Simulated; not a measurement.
# H₂: band edges and thermopower

H₂, orthorhombic, space group Cmce (No. 64), a = 5.132 Å, b = 4.608 Å and c = 4.611 Å. Bands from the unnamed code (PBEsol, 14 × 14 × 10 k-points) were interpolated to a fine mesh. The Boltzmann equation is solved for rigid bands with a constant relaxation time τ.

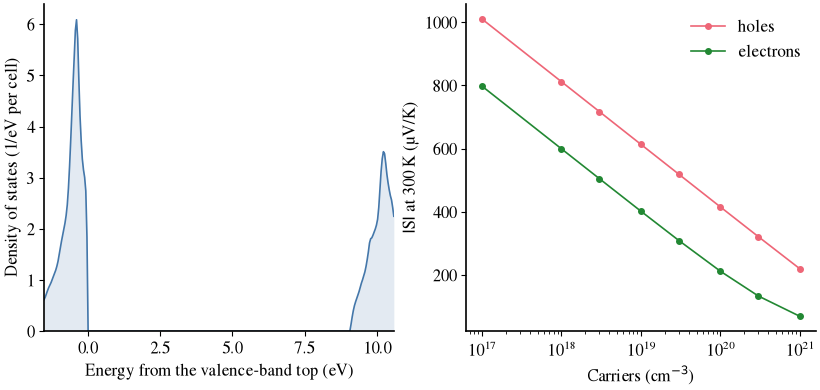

The computed gap is 9.09 eV; gaps from PBEsol are as a rule too small. Within 0.3 eV of the edges of the gap the cell has 0.99 states below and 0.15 above, both spins counted. Where an edge holds more states, the same number of carriers leaves the Fermi level further out of the band, so |S| is larger for holes: 415 against 212 µV/K for electrons at 10²⁰ cm⁻³. A crystal with so wide a gap can hardly be doped like this; the curves show what its bands alone would give. The run says nothing on whether this crystal structure is the stable one.

Wall times in the study that this comes from, which may hold more runs than are used here (unnamed code, PBEsol, H, 4 atoms, cutoff 420 eV), all on 2 threads of Arm Neoverse V1, shared host:

| run | k-mesh | dense mesh | runs | wall time |
| --- | --- | --- | --- | --- |
| SCF | 6×6×4 | – | 1 | 0.49 s |
| cell relaxation | 6×6×6 | – | 2 | 8.6 to 18 s each |
| SCF, dense-mesh levels and bands, from a saved state | 6×6×6 | 14×14×10 | 1 | 3.7 s |
| SCF and states at listed k-points, from a saved state | 6×6×6 | – | 3 | 0.9 to 1.6 s each |
